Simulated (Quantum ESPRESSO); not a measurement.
# Mn3Sn: parallel and opposed starts

Does Mn3Sn prefer parallel or opposed moments?

Program: Quantum ESPRESSO 7.5. Level of theory: LDA; plane waves with GBRV 1.5 LDA potentials, no spin-orbit coupling. Results are calculated unless marked as measured.

**What experiment says.**

“Flat band-engineered spin-density wave and the emergent multi-k magnetic state in the topological kagome metal Mn3Sn” (2023, arxiv:2306.04312) quotes from earlier work for Mn3Sn, hexagonal kagome, inverse triangular antiferromagnet (bulk crystal): moment (ordered moment per Mn, earlier study) 3 ± 0.01 μB [literature value from an earlier study, temperature not stated; this work finds about …].

### 1. The structure

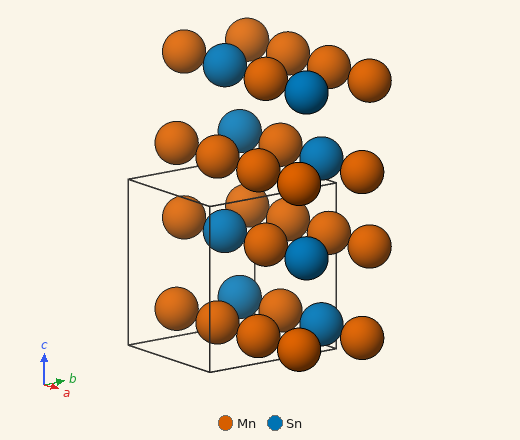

The cell as given, slightly off an axis (manganese orange, tin blue). 2×1×2 cells are drawn.

Coordinates:

```cif
data_structure
_symmetry_space_group_name_H-M 'P 1'
_symmetry_Int_Tables_number 1
_cell_length_a 5.6700
_cell_length_b 5.6700
_cell_length_c 4.5300
_cell_angle_alpha 90.000
_cell_angle_beta 90.000
_cell_angle_gamma 120.000
_cell_volume 126.12
loop_
_atom_site_label
_atom_site_type_symbol
_atom_site_fract_x
_atom_site_fract_y
_atom_site_fract_z
_atom_site_occupancy
Mn1 Mn 0.83300 0.66600 0.25000 1
Mn2 Mn 0.16700 0.83300 0.75000 1
Mn3 Mn 0.33400 0.16700 0.25000 1
Mn4 Mn 0.16700 0.33400 0.75000 1
Mn5 Mn 0.83300 0.16700 0.25000 1
Mn6 Mn 0.66600 0.83300 0.75000 1
Sn7 Sn 0.33333 0.66667 0.25000 1
Sn8 Sn 0.66667 0.33333 0.75000 1
```

The cell comes from the Crystallography Open Database.

### 2. Start 1: ferro ++++++

The signs are those of the starting moments on the seeded atoms, the atoms that are given a moment.

pw.in

```
&CONTROL
  calculation = 'scf'
  prefix = 'pwscf'
  outdir = './tmp'
  pseudo_dir = './pseudo'
  disk_io = 'nowf'
/
&SYSTEM
  ibrav = 0
  celldm(1) = 8
  nat = 8
  ntyp = 2
  ecutwfc = 40
  ecutrho = 280
  nbnd = 84
  occupations = 'smearing'
  smearing = 'fd'
  degauss = 0.00734986
  nspin = 2
  starting_magnetization(1) = 0.2333
  starting_magnetization(2) = 0
/
&ELECTRONS
  conv_thr = 1.6d-08
  electron_maxstep = 150
  mixing_beta = 0.3
/
ATOMIC_SPECIES
Mn     54.9380 mn_lda_v1.5.uspp.F.UPF
Sn    118.7100 sn_lda_v1.4.uspp.F.UPF
CELL_PARAMETERS alat
   1.3393433908285    0.0000000000000    0.0000000000000
  -0.6696716954143    1.1599054008583    0.0000000000000
   0.0000000000000    0.0000000000000    1.0700574180693
ATOMIC_POSITIONS crystal
Mn      0.8330000000    0.6660000000    0.2500000000
Mn      0.1670000000    0.8330000000    0.7500000000
Mn      0.3340000000    0.1670000000    0.2500000000
Mn      0.1670000000    0.3340000000    0.7500000000
Mn      0.8330000000    0.1670000000    0.2500000000
Mn      0.6660000000    0.8330000000    0.7500000000
Sn      0.3333333333    0.6666666667    0.2500000000
Sn      0.6666666667    0.3333333333    0.7500000000
K_POINTS automatic
6 6 6 0 0 0
```

On the command line:

```
$ OMP_NUM_THREADS=1 mpirun -n 4 pw.x -nk 4 -in pw.in > pw.out
```

Log:

```text
Program PWSCF v.7.5 starts

     Message from routine setup:
     using ibrav=0 with symmetry is DISCOURAGED, use correct ibrav instead

     K-points division:     npool     =       4
     Subspace diagonalization in iterative solution of the eigenvalue problem:

     G-vector sticks info
     --------------------
     sticks:   dense  smooth     PW     G-vecs:    dense   smooth      PW
     Sum        2221    1261    367                67497    29147    4633

     Using Slab Decomposition

     bravais-lattice index     =            0
     lattice parameter (alat)  =       8.0000  a.u.
     unit-cell volume          =     851.1215 (a.u.)^3
     number of atoms/cell      =            8
     number of atomic types    =            2
     number of electrons       =       118.00
     number of Kohn-Sham states=           84
     kinetic-energy cutoff     =      40.0000  Ry
     charge density cutoff     =     280.0000  Ry
     scf convergence threshold =      1.6E-08
     mixing beta               =       0.3000
     number of iterations used =            8  plain     mixing
     Exchange-correlation=  SLA  PZ   NOGX NOGC
                           (   1   1   0   0   0   0   0)

     celldm(1)=   8.000000  celldm(2)=   0.000000  celldm(3)=   0.000000
     celldm(4)=   0.000000  celldm(5)=   0.000000  celldm(6)=   0.000000

     crystal axes: (cart. coord. in units of alat)
               a(1) = (   1.339343   0.000000   0.000000 )
               a(2) = (  -0.669672   1.159905   0.000000 )
               a(3) = (   0.000000   0.000000   1.070057 )

     reciprocal axes: (cart. coord. in units 2 pi/alat)
               b(1) = (  0.746635  0.431070 -0.000000 )
               b(2) = (  0.000000  0.862139  0.000000 )
               b(3) = (  0.000000 -0.000000  0.934529 )

     PseudoPot. # 1 for Mn read from file:
     mn_lda_v1.5.uspp.F.UPF
     Pseudo is Ultrasoft + core correction, Zval = 15.0
     Generated by new atomic code, or converted to UPF format
     Using radial grid of  859 points,  6 beta functions with:
                l(1) =   0
                l(2) =   0
                l(3) =   1
                l(4) =   1
                l(5) =   2
                l(6) =   2
     Q(r) pseudized with  8 coefficients,  rinner =    0.950   0.950   0.950
                                                       0.950   0.950

     PseudoPot. # 2 for Sn read from file:
     sn_lda_v1.4.uspp.F.UPF
     Pseudo is Ultrasoft + core correction, Zval = 14.0
     Generated by new atomic code, or converted to UPF format
     Using radial grid of  891 points,  6 beta functions with:
                l(1) =   0
                l(2) =   0
                l(3) =   1
                l(4) =   1
                l(5) =   2
                l(6) =   2
     Q(r) pseudized with  8 coefficients,  rinner =    1.350   1.350   1.350
                                                       1.350   1.350

     atomic species   valence    mass     pseudopotential
     Mn               15.00    54.93800     Mn( 1.00)
     Sn               14.00   118.71000     Sn( 1.00)

     Starting magnetic structure
     atomic species   magnetization
     Mn              0.233
     Sn              0.000

     24 Sym. Ops., with inversion, found (12 have fractional translation)

   Cartesian axes

     site n.     atom                  positions (alat units)
         1        Mn     tau(   1) = (   0.6696717   0.7724970   0.2675144  )
         2        Mn     tau(   2) = (  -0.3341662   0.9662012   0.8025431  )
         3        Mn     tau(   3) = (   0.3355055   0.1937042   0.2675144  )
         4        Mn     tau(   4) = (  -0.0000000   0.3874084   0.8025431  )
         5        Mn     tau(   5) = (   1.0038379   0.1937042   0.2675144  )
         6        Mn     tau(   6) = (   0.3341662   0.9662012   0.8025431  )
         7        Sn     tau(   7) = (  -0.0000000   0.7732703   0.2675144  )
         8        Sn     tau(   8) = (   0.6696717   0.3866351   0.8025431  )

     number of k points=    28  Fermi-Dirac smearing, width (Ry)=  0.0073
                       cart. coord. in units 2pi/alat
        k(    1) = (   0.0000000   0.0000000   0.0000000), wk =   0.0046296
        k(    2) = (   0.0000000   0.0000000   0.1557549), wk =   0.0092593
        k(    3) = (   0.0000000   0.0000000   0.3115098), wk =   0.0092593
        k(    4) = (   0.0000000   0.0000000  -0.4672646), wk =   0.0046296
        k(    5) = (   0.0000000   0.1436899   0.0000000), wk =   0.0277778
        [... 23 further k-points ...]

     Dense  grid:    67497 G-vectors     FFT dimensions: (  60,  60,  48)

     Smooth grid:    29147 G-vectors     FFT dimensions: (  45,  45,  36)

     Check: negative core charge=   -0.000050
     Generating pointlists ...
     new r_m :   0.2721 (alat units)  2.1769 (a.u.) for type    1
     new r_m :   0.2721 (alat units)  2.1769 (a.u.) for type    2

     Initial potential from superposition of free atoms

     starting charge     112.9995, renormalised to     118.0000
     Starting wfcs are   96 randomized atomic wfcs

     Self-consistent Calculation

     iteration #  1     ecut=    40.00 Ry     beta= 0.30
     Davidson diagonalization with overlap
     ethr =  1.00E-02,  avg # of iterations =  2.9

     total energy              =   -1581.55294336 Ry
     estimated scf accuracy    <      14.85292146 Ry

     total magnetization       =    11.37 Bohr mag/cell
     absolute magnetization    =    11.73 Bohr mag/cell

     iteration #  2     ecut=    40.00 Ry     beta= 0.30
     Davidson diagonalization with overlap
     ethr =  1.00E-02,  avg # of iterations =  2.5

     total energy              =   -1584.33838390 Ry
     estimated scf accuracy    <       2.19775908 Ry

     total magnetization       =    17.94 Bohr mag/cell
     absolute magnetization    =    18.44 Bohr mag/cell

     iteration #  3     ecut=    40.00 Ry     beta= 0.30
     Davidson diagonalization with overlap
     ethr =  1.86E-03,  avg # of iterations =  1.7

     total energy              =   -1584.65169223 Ry
     estimated scf accuracy    <       0.10373468 Ry

     total magnetization       =    17.75 Bohr mag/cell
     absolute magnetization    =    18.28 Bohr mag/cell

     [... further iterations left out ...]

     iteration # 10     ecut=    40.00 Ry     beta= 0.30
     Davidson diagonalization with overlap
     ethr =  1.58E-08,  avg # of iterations =  1.5

     total energy              =   -1584.67598194 Ry
     estimated scf accuracy    <       0.00000324 Ry

     total magnetization       =    18.11 Bohr mag/cell
     absolute magnetization    =    18.80 Bohr mag/cell

     iteration # 11     ecut=    40.00 Ry     beta= 0.30
     Davidson diagonalization with overlap
     ethr =  2.74E-09,  avg # of iterations =  2.6

     total energy              =   -1584.67598299 Ry
     estimated scf accuracy    <       0.00000058 Ry

     total magnetization       =    18.12 Bohr mag/cell
     absolute magnetization    =    18.81 Bohr mag/cell

     iteration # 12     ecut=    40.00 Ry     beta= 0.30
     Davidson diagonalization with overlap
     ethr =  4.93E-10,  avg # of iterations =  2.5

     total energy              =   -1584.67598312 Ry
     estimated scf accuracy    <       0.00000002 Ry

     total magnetization       =    18.13 Bohr mag/cell
     absolute magnetization    =    18.81 Bohr mag/cell

     iteration # 13     ecut=    40.00 Ry     beta= 0.30
     Davidson diagonalization with overlap
     ethr =  1.78E-11,  avg # of iterations =  2.9

     Magnetic moment per site  (integrated on atomic sphere of radius R)
     atom   1 (R=0.272)  charge= 13.8034  magn=  2.9934
     atom   2 (R=0.272)  charge= 13.8034  magn=  2.9934
     atom   3 (R=0.272)  charge= 13.8034  magn=  2.9934
     atom   4 (R=0.272)  charge= 13.8034  magn=  2.9934
     atom   5 (R=0.272)  charge= 13.8034  magn=  2.9934
     atom   6 (R=0.272)  charge= 13.8034  magn=  2.9934
     atom   7 (R=0.272)  charge= 11.7829  magn= -0.1049
     atom   8 (R=0.272)  charge= 11.7829  magn= -0.1049

     End of self-consistent calculation

     [... lines left out ...]
     the Fermi energy is    14.6536 ev

!    total energy              =   -1584.67598313 Ry
     estimated scf accuracy    <          6.1E-09 Ry
     smearing contrib. (-TS)   =      -0.01956229 Ry
     internal energy E=F+TS    =   -1584.65642083 Ry

     The total energy is F=E-TS. E is the sum of the following terms:
     one-electron contribution =    -692.18981598 Ry
     hartree contribution      =     411.36430196 Ry
     xc contribution           =    -242.57735686 Ry
     ewald contribution        =   -1061.25354995 Ry

     total magnetization       =    18.13 Bohr mag/cell
     absolute magnetization    =    18.81 Bohr mag/cell

     convergence has been achieved in  13 iterations

=------------------------------------------------------------------------------=
   JOB DONE.
=------------------------------------------------------------------------------=
```

Run time: 82 s. Hardware: 4 MPI ranks of Intel Xeon Platinum 8559C (Emerald Rapids), shared host; peak memory 0.78 GiB; 5.4 min of CPU time.

Spin moment in the atom's sphere by atom:

| atom | spin moment in the atom's sphere (μB) |
| --- | --- |
| Mn1 | 2.99 |
| Mn2 | 2.99 |
| Mn3 | 2.99 |
| Mn4 | 2.99 |
| Mn5 | 2.99 |
| Mn6 | 2.99 |
| Sn7 | -0.10 |
| Sn8 | -0.10 |

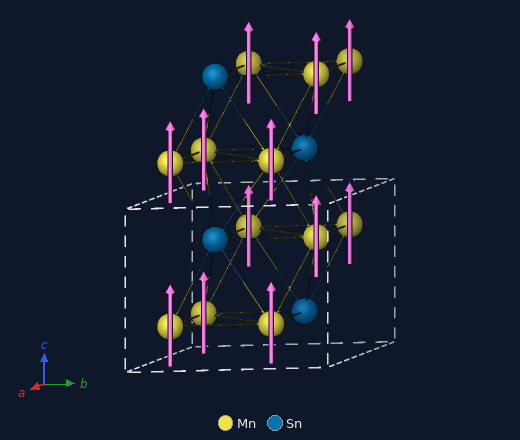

Spin moment in the atom's sphere as arrows, the longest 2.99 μB. Up and down stand for the sign. Arrows give size and sign along the axis of quantisation, drawn up and down the page. 1×1×2 cells are drawn.

This step gave:

```
smearing term TS       : 0.2662 eV
magnetization          : 18.12 μB
absolute magnetization : 18.81 μB
final state            : ferromagnetic
```

### 3. Run 2, typed as antiferro +++−−−

pw.in

```
&CONTROL
  calculation = 'scf'
  prefix = 'pwscf'
  outdir = './tmp'
  pseudo_dir = './pseudo'
  disk_io = 'nowf'
/
&SYSTEM
  ibrav = 0
  celldm(1) = 8
  nat = 8
  ntyp = 3
  ecutwfc = 40
  ecutrho = 280
  nbnd = 73
  occupations = 'smearing'
  smearing = 'fd'
  degauss = 0.00734986
  nspin = 2
  starting_magnetization(1) = 0.2333
  starting_magnetization(2) = -0.2333
  starting_magnetization(3) = 0
/
&ELECTRONS
  conv_thr = 1.6d-08
  electron_maxstep = 150
  mixing_beta = 0.3
/
ATOMIC_SPECIES
Mn1    54.9380 mn_lda_v1.5.uspp.F.UPF
Mn2    54.9380 mn_lda_v1.5.uspp.F.UPF
Sn    118.7100 sn_lda_v1.4.uspp.F.UPF
CELL_PARAMETERS alat
   1.3393433908285    0.0000000000000    0.0000000000000
  -0.6696716954143    1.1599054008583    0.0000000000000
   0.0000000000000    0.0000000000000    1.0700574180693
ATOMIC_POSITIONS crystal
Mn1     0.8330000000    0.6660000000    0.2500000000
Mn1     0.1670000000    0.8330000000    0.7500000000
Mn1     0.3340000000    0.1670000000    0.2500000000
Mn2     0.1670000000    0.3340000000    0.7500000000
Mn2     0.8330000000    0.1670000000    0.2500000000
Mn2     0.6660000000    0.8330000000    0.7500000000
Sn      0.3333333333    0.6666666667    0.2500000000
Sn      0.6666666667    0.3333333333    0.7500000000
K_POINTS automatic
6 6 6 0 0 0
```

Log:

```text
[banner, memory and clock lines left out]
Program PWSCF v.7.5 starts

     Message from routine setup:
     using ibrav=0 with symmetry is DISCOURAGED, use correct ibrav instead

     bravais-lattice index     =            0
     lattice parameter (alat)  =       8.0000  a.u.
     unit-cell volume          =     851.1215 (a.u.)^3
     number of atoms/cell      =            8
     number of atomic types    =            3
     number of electrons       =       118.00
     number of Kohn-Sham states=           73
     kinetic-energy cutoff     =      40.0000  Ry
     charge density cutoff     =     280.0000  Ry
     scf convergence threshold =      1.6E-08
     mixing beta               =       0.3000
     number of iterations used =            8  plain     mixing
     Exchange-correlation=  SLA  PZ   NOGX NOGC
                           (   1   1   0   0   0   0   0)

     celldm(1)=   8.000000  celldm(2)=   0.000000  celldm(3)=   0.000000
     celldm(4)=   0.000000  celldm(5)=   0.000000  celldm(6)=   0.000000

     crystal axes: (cart. coord. in units of alat)
               a(1) = (   1.339343   0.000000   0.000000 )
               a(2) = (  -0.669672   1.159905   0.000000 )
               a(3) = (   0.000000   0.000000   1.070057 )

     reciprocal axes: (cart. coord. in units 2 pi/alat)
               b(1) = (  0.746635  0.431070 -0.000000 )
               b(2) = (  0.000000  0.862139  0.000000 )
               b(3) = (  0.000000 -0.000000  0.934529 )

     PseudoPot. # 1 for Mn read from file:
     mn_lda_v1.5.uspp.F.UPF
     Pseudo is Ultrasoft + core correction, Zval = 15.0

     PseudoPot. # 2 for Mn read from file:
     mn_lda_v1.5.uspp.F.UPF
     Pseudo is Ultrasoft + core correction, Zval = 15.0

     PseudoPot. # 3 for Sn read from file:
     sn_lda_v1.4.uspp.F.UPF
     Pseudo is Ultrasoft + core correction, Zval = 14.0

     atomic species   valence    mass     pseudopotential
     Mn1              15.00    54.93800     Mn( 1.00)
     Mn2              15.00    54.93800     Mn( 1.00)
     Sn               14.00   118.71000     Sn( 1.00)

     Starting magnetic structure
     atomic species   magnetization
     Mn1             0.233
     Mn2            -0.233
     Sn              0.000

      4 Sym. Ops. (no inversion) found ( 2 have fractional translation)

   Cartesian axes

     site n.     atom                  positions (alat units)
         1        Mn1    tau(   1) = (   0.6696717   0.7724970   0.2675144  )
         2        Mn1    tau(   2) = (  -0.3341662   0.9662012   0.8025431  )
         3        Mn1    tau(   3) = (   0.3355055   0.1937042   0.2675144  )
         4        Mn2    tau(   4) = (  -0.0000000   0.3874084   0.8025431  )
         5        Mn2    tau(   5) = (   1.0038379   0.1937042   0.2675144  )
         6        Mn2    tau(   6) = (   0.3341662   0.9662012   0.8025431  )
         7        Sn     tau(   7) = (  -0.0000000   0.7732703   0.2675144  )
         8        Sn     tau(   8) = (   0.6696717   0.3866351   0.8025431  )

     number of k points=    52  Fermi-Dirac smearing, width (Ry)=  0.0073
                       cart. coord. in units 2pi/alat
        k(    1) = (   0.0000000   0.0000000   0.0000000), wk =   0.0046296
        k(    2) = (   0.0000000   0.0000000   0.1557549), wk =   0.0092593
        k(    3) = (   0.0000000   0.0000000   0.3115098), wk =   0.0092593
        k(    4) = (   0.0000000   0.0000000  -0.4672646), wk =   0.0046296
        k(    5) = (   0.0000000   0.1436899   0.0000000), wk =   0.0185185
        [... 47 further k-points ...]

     Dense  grid:    67497 G-vectors     FFT dimensions: (  60,  60,  48)

     Smooth grid:    29147 G-vectors     FFT dimensions: (  45,  45,  36)

     Check: negative core charge=   -0.000050
     Generating pointlists ...
     new r_m :   0.2721 (alat units)  2.1769 (a.u.) for type    1
     new r_m :   0.2721 (alat units)  2.1769 (a.u.) for type    2
     new r_m :   0.2721 (alat units)  2.1769 (a.u.) for type    3

     Initial potential from superposition of free atoms

     starting charge     112.9995, renormalised to     118.0000
     Starting wfcs are   96 randomized atomic wfcs

     Self-consistent Calculation

     iteration #  1     ecut=    40.00 Ry     beta= 0.30
     Davidson diagonalization with overlap
     ethr =  1.00E-02,  avg # of iterations =  2.9

     total energy              =   -1581.78577339 Ry
     estimated scf accuracy    <      14.28896786 Ry

     total magnetization       =     0.00 Bohr mag/cell
     absolute magnetization    =    12.09 Bohr mag/cell

     iteration #  2     ecut=    40.00 Ry     beta= 0.30
     Davidson diagonalization with overlap
     ethr =  1.00E-02,  avg # of iterations =  3.2

     total energy              =   -1584.33224145 Ry
     estimated scf accuracy    <       1.52974892 Ry

     total magnetization       =    -0.01 Bohr mag/cell
     absolute magnetization    =    18.27 Bohr mag/cell

     [... further iterations left out ...]

     iteration # 20     ecut=    40.00 Ry     beta= 0.30
     Davidson diagonalization with overlap
     ethr =  2.12E-11,  avg # of iterations =  2.7

     total energy              =   -1584.66727697 Ry
     estimated scf accuracy    <       0.00000002 Ry

     total magnetization       =    -0.00 Bohr mag/cell
     absolute magnetization    =    17.54 Bohr mag/cell

     iteration # 21     ecut=    40.00 Ry     beta= 0.30
     Davidson diagonalization with overlap
     ethr =  1.75E-11,  avg # of iterations =  4.1

     Magnetic moment per site  (integrated on atomic sphere of radius R)
     atom   1 (R=0.272)  charge= 13.7990  magn=  2.7535
     atom   2 (R=0.272)  charge= 13.7955  magn=  2.9085
     atom   3 (R=0.272)  charge= 13.7990  magn=  2.7535
     atom   4 (R=0.272)  charge= 13.7990  magn= -2.7536
     atom   5 (R=0.272)  charge= 13.7955  magn= -2.9085
     atom   6 (R=0.272)  charge= 13.7990  magn= -2.7536
     atom   7 (R=0.272)  charge= 11.7916  magn=  0.0011
     atom   8 (R=0.272)  charge= 11.7916  magn= -0.0011

     End of self-consistent calculation

     Number of k-points >= 100: set verbosity='high' to print the bands.

     the Fermi energy is    14.6696 ev

!    total energy              =   -1584.66727698 Ry
     estimated scf accuracy    <          7.2E-09 Ry
     smearing contrib. (-TS)   =      -0.02909149 Ry
     internal energy E=F+TS    =   -1584.63818549 Ry

     The total energy is F=E-TS. E is the sum of the following terms:
     one-electron contribution =    -691.69304480 Ry
     hartree contribution      =     410.67154253 Ry
     xc contribution           =    -242.36313326 Ry
     ewald contribution        =   -1061.25354995 Ry

     total magnetization       =    -0.00 Bohr mag/cell
     absolute magnetization    =    17.54 Bohr mag/cell

     convergence has been achieved in  21 iterations
```

It took 3.4 min on 4 MPI ranks; peak memory 1 GiB.

Spin moment in the atom's sphere by atom:

| atom | spin moment in the atom's sphere (μB) |
| --- | --- |
| Mn1 | 2.75 |
| Mn2 | 2.91 |
| Mn3 | 2.75 |
| Mn4 | -2.75 |
| Mn5 | -2.91 |
| Mn6 | -2.75 |
| Sn7 | 0.00 |
| Sn8 | 0.00 |

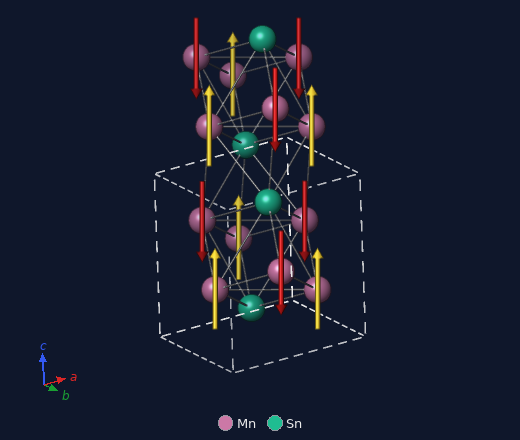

Spin moment in the atom's sphere as arrows, the longest 2.91 μB. Up and down stand for the sign. Arrows give size and sign along the axis of quantisation, drawn up and down the page. The two directions have two colours. 1×1×2 cells are drawn.

Numbers from this step:

```
smearing term TS       : 0.3958 eV
magnetization          : 0 μB
absolute magnetization : 17.54 μB
final state            : antiferromagnetic
```

(Part 1 of 2 ends here.)

[Logs and program files are shortened in this print: banners, set-up blocks, solver, clock and traceback lines can be left out without a mark of their own.]

[Logs are printed without paths, hosts, clocks, repeated set-up lines and the standing remarks that a program may print on its own settings, such as how far it seeks lower states.]

[Hosts, paths, dates, database ids (printed as entryN), source tags and the programs' standing remarks are cut or masked in the printed files.]

[Where a cell is said to come from a database of computed structures, the database is the Materials Project.]
